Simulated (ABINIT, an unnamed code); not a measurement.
# Mo (Im-3m): electron-phonon coupling, part 6 of 6

Wanted: the coupling constant λ of Mo (Im-3m) at ambient pressure.

ABINIT 10.8.3; DFT PBE, scalar-relativistic, plane waves, PseudoDojo norm-conserving pseudopotentials.

So far, electron-phonon coupling constant: step 10 (electron-phonon sums) 0.409; step 11 (integration Gaussian, broadening 0.005 Ha) 0.486; step 12 (integration Gaussian, broadening 0.01 Ha) 0.558. Also logarithmic mean frequency weighted by the coupling (K): step 10 272; step 11 266; step 12 264.

## Step 14: A second program

A second program on the same cell, potentials, cutoff and meshes tests the implementation of the phonon response, not its convergence. Its couplings are summed in its own way.

This step: DFT PBE, scalar-relativistic, plane waves, PseudoDojo norm-conserving pseudopotentials (unnamed code).

The input, input.yaml:

```yaml
crystal:
  lattice:
    - [-1.5806789505, 1.5806789505, 1.5806789505]
    - [1.5806789505, -1.5806789505, 1.5806789505]
    - [1.5806789505, 1.5806789505, -1.5806789505]
  atoms:
    - { symbol: Mo, position: [0.0, 0.0, 0.0] }
kpoints:
  mp_grid: { grid: [12, 12, 12] }
hamiltonian:
  xc: pbe
  pseudopotentials: { kind: nc, accuracy: standard }
scf:
  occupations: { method: gaussian, width: 0.27211 }
output:
  eigenvalues: true
basis:
  ecutwfc: 979.61
phonons:
  method: dfpt
  qmesh: [4, 4, 4]
  temperatures: { t_max: 1000, t_step: 50 }
  qpath:
    path:
      - [[0.0, 0.0, 0.0], [0.5, -0.5, 0.5], [0.0, 0.0, 0.5], [0.0, 0.0, 0.0], [0.25, 0.25, 0.25], [0.5, -0.5, 0.5]]
      - [[0.25, 0.25, 0.25], [0.0, 0.0, 0.5]]
    npoints: 10
  electrical_resistivity: { temperatures: [77, 300], mesh: [24, 24, 24] }
```

On the command line:

```
> dft run input.yaml --threads 4 --pin off --max-ram 16384MiB --backend cpu --events-out ev --progress --plain --runs-dir out
```

Numbers of over 12 decimals in the logs are rounded to 6 here.

Output:

```text
Warning: basis.ecutwfc = 979.61 eV is below the records' recommended 1088.45545 eV, and the density's cutoff is lower with it unless basis.ecutrho_ratio is high enough to keep the records' density cutoff: compare with a run at a higher cutoff
Engine: dft, x86_64-unknown-linux-gnu
Pseudopotentials: kind: nc
Pseudopotential: Mo, nc, valence charge 14, recommended cutoff 1088.45545 eV (normal), Mo.nc.paw (PseudoDojo's, or run here from an input of PseudoDojo's; its table is named by hamiltonian.pseudopotentials.accuracy)
Functional definition: PBE
  parameter kappa = 0.804
  parameter beta = 0.066725
  exchange = pbe_x(kappa = kappa, mu = beta*pi^2/3)
  correlation = pbe_c(beta = beta)
Crystal: 1 atoms, lattice volume = 15.798 Å³
Basis set: ecut = 979.61 eV, 1061 PW (Γ), exchange–correlation on 60×60×60 points (8 copies of the dense FFT grid, shifted against one another)
Bands: 11, of which v1, the nominal top of the filled ones, is band 7 counted from 1 (6 counted from 0)
Symmetry: 48 space group operations
k-points: 72 of 1728
Non-local potential: Mo, projectors of the file, l = 0: 2, l = 1: 2, l = 2: 2
Initial density: superposition of atomic densities (chi_scale 0.1, normalization cell)
Initial wavefunctions: pseudopotential atomic-orbital guess
Functional: x = pbe(κ = 0.804, μ = 0.219515), c = pbe(β = 0.066725)
SCF iter   1: F=—  HF=-1913.000854 eV  |F-HF|=—  |Δ(HF+E_count)|=         —  Δρ=1.09e-1  dr2=1.76e0  ethr=3.10e-3  ⟨swp⟩=5.7  Hψ=5393  notcnv=0
preconditioner: auto → none  [metal: Δε(μ)=0.054 eV  Ē_g=8.563 eV  σ=0.272 eV  W_gap=0.11  n_scr=0 (ndim 8)  ℏωp=22.9 eV  f_vac=0.000  D(μ)=0.51/eV (n_scr^D=0)]
SCF iter   2: F=—  HF=-1912.401135 eV  |F-HF|=—  |Δ(HF+E_count)|=   6.00e-1  Δρ=3.34e-2  dr2=5.67e-2  ethr=3.10e-3  ⟨swp⟩=2.4  Hψ=2124  notcnv=0  defer=3
SCF iter   3: F=—  HF=-1912.396429 eV  |F-HF|=—  |Δ(HF+E_count)|=   4.71e-3  Δρ=1.31e-2  dr2=8.10e-3  ethr=4.05e-4  ⟨swp⟩=1.0  Hψ=837  notcnv=0  defer=3
SCF iter   4: F=—  HF=-1912.396264 eV  |F-HF|=—  |Δ(HF+E_count)|=   1.65e-4  Δρ=6.07e-4  dr2=1.57e-5  ethr=5.79e-5  ⟨swp⟩=1.0  Hψ=795  notcnv=0  defer=3
SCF iter   5: F=—  HF=-1912.396327 eV  |F-HF|=—  |Δ(HF+E_count)|=   6.31e-5  Δρ=1.13e-4  dr2=2.21e-7  ethr=1.12e-7  ⟨swp⟩=3.0  Hψ=1532  notcnv=0  defer=3
SCF iter   6: F=—  HF=-1912.396325 eV  |F-HF|=—  |Δ(HF+E_count)|=   2.80e-6  Δρ=6.34e-6  dr2=2.41e-9  ethr=1.58e-9  ⟨swp⟩=2.3  Hψ=1232  notcnv=0  defer=3
SCF iter   7: F=—  HF=-1912.396325 eV  |F-HF|=—  |Δ(HF+E_count)|=  4.09e-10  Δρ=1.34e-6  dr2=4.56e-11  ethr=1.72e-11  ⟨swp⟩=2.2  Hψ=1270  notcnv=0  defer=3
SCF iter   8: F=-1912.396325 eV  HF=-1912.396325 eV  |F-HF|=4.55e-13  |Δ(HF+E_count)|=  4.09e-12  Δρ=9.93e-8  dr2=4.83e-13  ethr=1.00e-12  ⟨swp⟩=9.1  Hψ=5363  notcnv=0
SCF 1 converged in 8 iterations: F = -1912.396325 eV  dr2 = 4.83e-13
NSCF: frozen V_eff on 72 k-points
WARN: eigensolver did not converge in 33 slots of this pass, the one above among them; of largest residual over every band (k=21): 1 band(s) unlocked (lowest unlocked band 10, counted from 0; max residual 2.69e-2 eV among the unlocked bands, 2.69e-2 eV over every band); of lowest unlocked band (k=1): band 10
NSCF: frozen V_eff on 163 k-points
DFPT response loops at q = (0, 0, 0) (fractional): preconditioner auto → Kerker (q_TF=auto, 2.674 Å⁻¹) (partly filled bands, converged f_vac=0.000); β = 1.00, the filter's whole step (`scf.mixing.beta` (0.50) is not read by the response loops under this deck's `scf.mixing.preconditioner`; to damp them name `kerker` or `kerker_dos`, under which they read `scf.mixing.beta`, and type it under 1.00, their step now; both keys bind the ground state too); Broyden in place of MSR1
NSCF: frozen V_eff on 1872 k-points
DFPT response loops at q = (0, 0, 0.25) (fractional): mixed as the last ones told, above
NSCF: frozen V_eff on 952 k-points
DFPT response loops at q = (0, 0, -0.5) (fractional): mixed as the last ones told, above
NSCF: frozen V_eff on 3456 k-points
DFPT response loops at q = (0, 0.25, 0.25) (fractional): mixed as the last ones told, above
NSCF: frozen V_eff on 524 k-points
DFPT response loops at q = (0.25, 0.25, 0.25) (fractional): mixed as the last ones told, above
NSCF: frozen V_eff on 1020 k-points
DFPT response loops at q = (0.25, 0.25, -0.25) (fractional): mixed as the last ones told, above
NSCF: frozen V_eff on 1872 k-points
DFPT response loops at q = (0.25, -0.5, -0.5) (fractional): mixed as the last ones told, above
NSCF: frozen V_eff on 326 k-points
DFPT response loops at q = (-0.5, -0.5, -0.5) (fractional): mixed as the last ones told, above
SCF iter   1: F=—  HF=-1913.000854 eV  |F-HF|=—  |Δ(HF+E_count)|=         —  Δρ=1.09e-1  dr2=1.76e0  ethr=3.10e-3  ⟨swp⟩=5.7  Hψ=5393  notcnv=0
SCF iter   2: F=—  HF=-1912.401135 eV  |F-HF|=—  |Δ(HF+E_count)|=   6.00e-1  Δρ=3.34e-2  dr2=5.67e-2  ethr=3.10e-3  ⟨swp⟩=2.4  Hψ=2124  notcnv=0  defer=3
SCF iter   3: F=—  HF=-1912.396429 eV  |F-HF|=—  |Δ(HF+E_count)|=   4.71e-3  Δρ=1.31e-2  dr2=8.10e-3  ethr=4.05e-4  ⟨swp⟩=1.0  Hψ=837  notcnv=0  defer=3
SCF iter   4: F=—  HF=-1912.396264 eV  |F-HF|=—  |Δ(HF+E_count)|=   1.65e-4  Δρ=6.07e-4  dr2=1.57e-5  ethr=5.79e-5  ⟨swp⟩=1.0  Hψ=795  notcnv=0  defer=3
SCF iter   5: F=—  HF=-1912.396327 eV  |F-HF|=—  |Δ(HF+E_count)|=   6.31e-5  Δρ=1.13e-4  dr2=2.21e-7  ethr=1.12e-7  ⟨swp⟩=3.0  Hψ=1532  notcnv=0  defer=3
SCF iter   6: F=—  HF=-1912.396325 eV  |F-HF|=—  |Δ(HF+E_count)|=   2.80e-6  Δρ=6.34e-6  dr2=2.41e-9  ethr=1.58e-9  ⟨swp⟩=2.3  Hψ=1232  notcnv=0  defer=3
SCF iter   7: F=—  HF=-1912.396325 eV  |F-HF|=—  |Δ(HF+E_count)|=  4.09e-10  Δρ=1.34e-6  dr2=4.56e-11  ethr=1.72e-11  ⟨swp⟩=2.2  Hψ=1270  notcnv=0  defer=3
SCF iter   8: F=-1912.396325 eV  HF=-1912.396325 eV  |F-HF|=4.55e-13  |Δ(HF+E_count)|=  4.55e-12  Δρ=9.79e-8  dr2=4.48e-13  ethr=1.00e-12  ⟨swp⟩=3.4  Hψ=2130  notcnv=0
SCF 2 converged in 8 iterations: F = -1912.396325 eV  dr2 = 4.48e-13
NSCF: frozen V_eff on 72 k-points
NSCF: frozen V_eff on 145 k-points
[...]
SCF converged after 8 iterations
Free energy (F): -1912.396325 eV
Harris-Foulkes:  -1912.396325 eV  (|F-HF|=4.55e-13)
Internal energy: -1912.381891 eV  (E = F + TS)
E sigma→0 (E₀):  -1912.389108 eV
Entropy (-TS):   -0.014433 eV (-14.433 meV/atom)
Fermi energy:    21.063102 eV
--- Per-component energies (eV) ---
  E_band       = -54.754597
  E_kinetic    = 605.020194
  E_local      = -1090.217343  (includes V_loc(G=0)·N_el)
  E_nonlocal   = 234.186891
  E_hartree    = 243.631366
  E_xc         = -280.523909
  E_vxc        = -291.007088  (∫ρ·V_xc dr)
  E_ewald      = -1624.479090
  E_smearing   = -0.014433  (= −TS)
  E_closure    = -0.000000  (closes the sum)
  Σ components = -1912.396325   (vs F -1912.396325, Δ=0.00e0)
--- Band table (eV; the first three rows and the last of 72) ---
  k-point 0: bands = [... 3 lower, -13.4683, 13.9138, 19.7691, 19.7691, 19.7691, 22.7485, 22.7485, 36.0231]
  k-point 1: bands = [... 3 lower, -13.4691, 14.2138, 19.6018, 19.7379, 20.0529, 22.5168, 22.7545, 36.2337]
  k-point 2: bands = [... 3 lower, -13.4711, 15.0074, 19.1763, 19.5914, 20.8774, 22.1900, 22.7948, 36.5152]
  k-point 71: bands = [... 3 lower, -14.4025, 15.7524, 15.7524, 25.0305, 25.0305, 25.0305, 30.1201, 30.1201]
--- Phonons (Γ-DFPT): 1 representative perturbation + reference (Σ response iterations 4) ---
  ASR residual: 1.926e-4 → 0.000e0 eV/Å²; symmetrization residual: 8.132e-20 eV/Å²
  ASR residual per site (eV/Å²): 1.93e-4
  Γ frequencies (cm⁻¹): 0.00 0.00 0.00
--- Phonons (arbitrary-q DFPT): 8 irreducible q on the 4×4×4 mesh ---
  q = [0.0000, 0.0000, 0.0000] (star 1, of the zone-centre solve; hermiticity 1.44e-24, symmetrization 1.27e-15): -0.00 -0.00 -0.00
  q = [0.0000, 0.0000, 0.2500] (star 12, 2 solved perturbations in 1446 linear systems a pass and spin channel, the states on 936 of 1728 k-point pairs; hermiticity 4.53e-14, symmetrization 1.44e-13): 113.97 132.87 195.33
  q = [0.0000, 0.0000, -0.5000] (star 6, 2 solved perturbations in 756 linear systems a pass and spin channel, the states on 476 of 1728 k-point pairs; hermiticity 4.34e-14, symmetrization 4.86e-14): 149.50 198.25 263.24
  q = [0.0000, 0.2500, 0.2500] (star 24, 2 solved perturbations in 2664 linear systems a pass and spin channel, the states on 1728 of 1728 k-point pairs; hermiticity 6.81e-9, symmetrization 4.93e-14): 185.59 198.76 235.01
  q = [0.2500, 0.2500, 0.2500] (star 2, 1 solved perturbation on 262 of 1728 k-point pairs; hermiticity 4.16e-14, symmetrization 2.97e-13): 211.02 211.02 211.02
  q = [0.2500, 0.2500, -0.2500] (star 6, 2 solved perturbations in 804 linear systems a pass and spin channel, the states on 510 of 1728 k-point pairs; hermiticity 4.85e-14, symmetrization 3.90e-14): 146.89 146.89 240.92
  q = [0.2500, -0.5000, -0.5000] (star 12, 2 solved perturbations in 1446 linear systems a pass and spin channel, the states on 936 of 1728 k-point pairs; hermiticity 2.60e-14, symmetrization 5.93e-14): 174.82 221.26 234.43
  q = [-0.5000, -0.5000, -0.5000] (star 1, 1 solved perturbation on 163 of 1728 k-point pairs; hermiticity 5.21e-14, symmetrization 6.28e-13, the responses' own estimated error 1.9e-7 eV/Å²): 189.64 189.64 189.64
  sum rule: each row above includes the acoustic sum rule's correction from the zone centre's row sums; it moved no ω² by more than (0.74 cm⁻¹)²
  mesh force constants: q→R imaginary residual 0.00e0; ASR residual 1.926e-4 → 0.000e0 eV/Å²; symmetrization residual 5.329e-15 eV/Å²
  interpolated dispersion: 62 rows × 3 modes
  density of states and harmonic sums: on the 28×28×28 q-mesh, interpolated from the force constants of a 4×4×4 supercell (no non-analytic term)
  largest difference from the sums on the solved wave vectors: F 1.04e-2 eV, S 1.44e-5 and C_V 4.03e-6 eV/K
  zero-point energy: 0.035441 eV/cell   skipped modes (ω ≤ 0): 3   left out of the sums: 4.56e-5 of the cell's modes: C_V's classical limit lies that fraction below 3 k_B per atom; for a crystal, a wire or a layer, F and S can be off by more, and a phonons.interpolated_qmesh denser along its periods is the remedy for the sampling
--- Electrical resistivity: potentials and phonons of a 4×4×4 supercell ---
  scattering by harmonic phonons alone, with no dipole-dipole term; scattering by other electrons, impurities, surfaces and spin disorder is left out, and so is spin–orbit coupling
  the resistivity is that of a variational response, whose dependence on the energy is improved iteratively
  at the Fermi level of each mesh (of a tensor a third of its trace):
           mesh   spin    states/(eV spin)  plasma energy (eV)         λ      λ_tr    ħω_log (meV)
       24×24×24                     0.3005              8.4521    0.4425    0.4083          22.001
       12×12×12                     0.3011              8.2628    0.4387    0.4011          22.048
          6×6×6                     0.2998              7.1947    0.4410    0.4065          22.126
  resistivity on the deck's mesh, µΩ·cm:
     T (K)       trace/3  mesh converged            xx            yy            zz    lowest order   relaxation time
     77.00     5.5843e-1              no     5.5843e-1     5.5843e-1     5.5842e-1       7.3174e-1         6.0624e-1
    300.00      5.9788e0              no      5.9788e0      5.9788e0      5.9788e0        6.4678e0          6.4464e0
  mean free path at 77 K (of a tensor a third of its trace): 138 nm by what each carries, 110 by the Fermi surface alone
  Hall coefficient in a weak field at 77 K (a third of the trace): 1.881e-10 m³/C (as a tensor it moves by 2.9 % between the two finest meshes); by each state's relaxation time: 2.033e-10 m³/C; by a constant relaxation time: 9.116e-11 m³/C
  mean free path at 300 K (of a tensor a third of its trace): 11.9 nm by what each carries, 10.2 by the Fermi surface alone
  Hall coefficient in a weak field at 300 K (a third of the trace): 1.849e-10 m³/C (as a tensor it moves by 3.0 % between the two finest meshes); by each state's relaxation time: 1.924e-10 m³/C; by a constant relaxation time: 9.164e-11 m³/C
  the resistivity times a path that all electrons share, by the Fermi surface of the deck's mesh alone (a third of the trace): 6.123e-16 Ω·m²
  not converged in the mesh (λ_tr; the resistivity at 77 K by 3.01 %; the resistivity at 300 K by 3.13 %): between neighbouring meshes, the two finest first, λ moves by 0.86 % and 0.52 %, λ_tr by 1.77 % and 1.35 % and the resistivity by up to 3.13 % and 35.78 %; an estimate, no bound, puts it up to 4.3e-7 % above the Boltzmann equation's exact value after up to 5 iterations (at most 30 are made, fewer where the estimate is under 1.0e-6 % of each spin channel's own resistivity)
  vibrations of 64 cells: unjudged by the run; compare a larger repeat
  the changes of the potential over all sites missed a rigid shift's by 0.00 % (the site terms' by 0.00 %)
  at the force constants' own smearing the fine mesh and the k-points of their solves give squared frequencies that differ by 24.1 % of the larger at the most, at (-0.5, -0.5, -0.5)
```

Wall time 7.2 min (4 threads of Intel Xeon Platinum 8488C (Sapphire Rapids), shared host); peak memory 3 GiB.

Numbers from this step:

| Quantity | Value |
| --- | --- |
| sum-rule residual before enforcement | 1.93e-4 eV/Å² |
| mean frequency | 190.6 cm⁻¹ |
| Debye temperature (second moment) | 362 K |
| logarithmic mean frequency | 184.9 cm⁻¹ |
| electron-phonon coupling constant | 0.4425 |
| logarithmic mean frequency weighted by the coupling | 255.3 K |
| lowest mode on the q mesh (acoustic ones at the zone centre apart) | 114.0 cm⁻¹ |
| vibrational entropy at 300 K | 28.83 J/(mol atoms K) |

The alpha^2 F has structure finer than the step of the table below, so its rows give means over 2.5 meV, whole bins alone (the curve runs from 0.063 to 32.0 meV). Peaks (meV: height): 22.51: 0.650, 30.29: 0.541.

Table of alpha^2 F by phonon energy; means over each step:

```
phonon energy (meV)  alpha^2 F
                2.5     3.4e-4
                5.0    0.00173
                7.5    0.00437
               10.0    0.00978
               12.5     0.0181
               15.0     0.0356
               17.5      0.131
               20.0      0.407
               22.5      0.507
               25.0      0.311
               27.5      0.238
               30.0      0.326
```

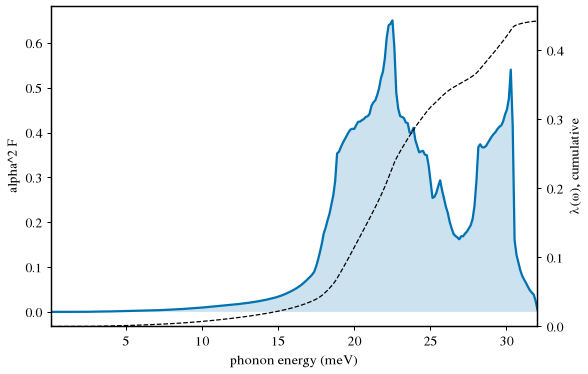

Alpha^2 F against phonon energy. The dashed line is the running λ.

## Step 15: Side by side: ABINIT PseudoDojo and the unnamed code, PseudoDojo

Worked out from the results:

```
root-mean-square difference             : 0.01 cm⁻¹
largest difference                      : 0.03 cm⁻¹
root-mean-square difference on the path : 0 cm⁻¹
largest difference on the path          : 0.1 cm⁻¹
```

The two runs side by side. Further quantities:

```
 quantity  ABINIT PseudoDojo  unnamed, PseudoDojo
        λ             0.4086               0.443
ω_log (K)              272.4               255.3
```

The interpolated bands of the two lie on top of each other.

At the solved wavevectors the largest difference (acoustic modes at Γ apart) is 0.01 % of the highest mode; λ differs by 7.8 %.

## Step 16: Outcome

* space group after relaxation: Im-3m
* volume per atom: 15.8 Å³
* q mesh: 4×4×4
* lowest mode on the q mesh (acoustic ones at the zone centre apart): 114 cm⁻¹
* zero-point energy per atom: 35.4 meV
* heat capacity at 300 K: 23.2 J/(mol atoms K)
* vibrational entropy at 300 K: 28.8 J/(mol atoms K)
* electron-phonon coupling constant: 0.409
* logarithmic mean frequency weighted by the coupling: 272.4 K
* density of states at the Fermi level: 0.597 states/eV/cell
* imaginary modes on the q mesh: none
* largest difference from the unnamed code, PseudoDojo: 0.03 cm⁻¹

These meshes don't fix the electron-phonon coupling of Mo (Im-3m): λ on the q mesh runs from 0.41 to 0.56 with the way of summing. Mo (Im-3m) is dynamically stable on the 4×4×4 mesh; its spectrum reaches 263 cm⁻¹. The base run prints -0.57 GPa, mostly the error of a finite basis; the relaxation, with a smoothed and higher cutoff, had brought the cell to rest. λ is 0.41 by tetrahedra on the dense mesh and 0.44 by the unnamed code's sums without a broadening; neither is converged in the meshes. ABINIT PseudoDojo and the unnamed code, PseudoDojo agree to 0.03 cm⁻¹ (0.01 % of the highest mode compared) on all solved modes but the acoustic ones at Γ. These are harmonic frequencies at zero temperature: anharmonic shifts and linewidths and thermal expansion are left out. In a metal the frequencies hang on the k mesh and the smearing, most of all near Kohn anomalies. The unnamed code warns that the cutoff lies 10 % under the one recommended for these files; agreement at one cutoff is not convergence.

[Host names and launcher messages were left out of these logs when they were recorded.]

[Logs are printed without paths, hosts, clocks, repeated set-up lines and the standing remarks that a program may print on its own settings, such as how far it seeks lower states.]

[Hosts, paths, dates, database ids (printed as entryN), source tags and the programs' standing remarks are cut or masked in the printed files.]
